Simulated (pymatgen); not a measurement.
# X-ray and neutron powder patterns of LiCu₂O₂

LiCu₂O₂, orthorhombic, space group Pnma (No. 62); a = 5.665 Å, b = 2.848 Å and c = 12.357 Å (computed by DFT). The two patterns below are simulations from the same structure, for Cu Kα radiation (1.5418 Å) and neutrons of 1 Å (without magnetic scattering). The axis Q = 4π sin θ/λ doesn’t depend on the wavelength, so lines of the same planes stand at the same place.

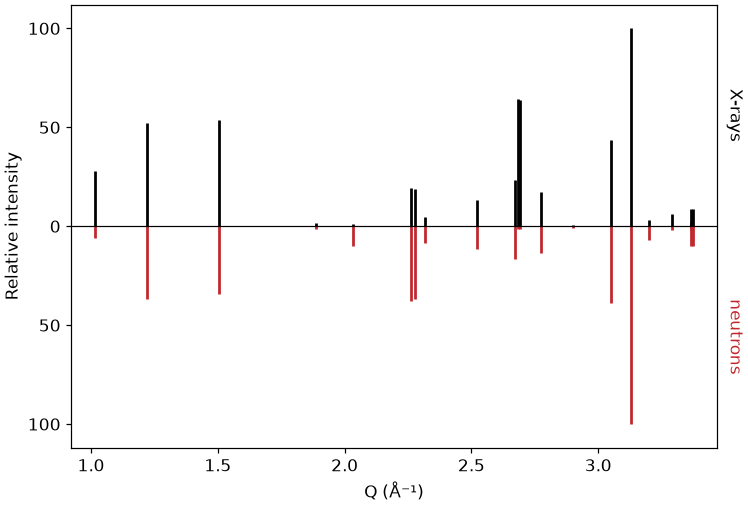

(210), at d = 2.009 Å, is the strongest line with both in the range shown. (013) goes from 64 % with X-rays to 1 % with neutrons. X-rays scatter from electrons, so Cu with 29 of them outweighs Li with 3, and the atoms' scattering falls off towards high Q. Neutrons scatter from nuclei, without such a fall-off, and with scattering lengths that have nothing to do with the number of electrons: 7.7 fm for Cu, 5.8 fm for O and −1.9 fm for Li. The negative sign of Li means a phase opposite to that of the other nuclei. The X-ray pattern was computed with the atoms at rest, the neutron pattern with B factors of 0.9 to 1.3 Å². Both patterns are scaled to their strongest line in the range shown; lines under about 0.5 % are missing.

What the underlying runs cost (pymatgen, LiCu2O2), all on 1 thread of Arm Neoverse N1, shared host:

| run | wall time |
| --- | --- |
| X-ray powder pattern | 2.6 s |
| neutron powder pattern | 2.8 s |
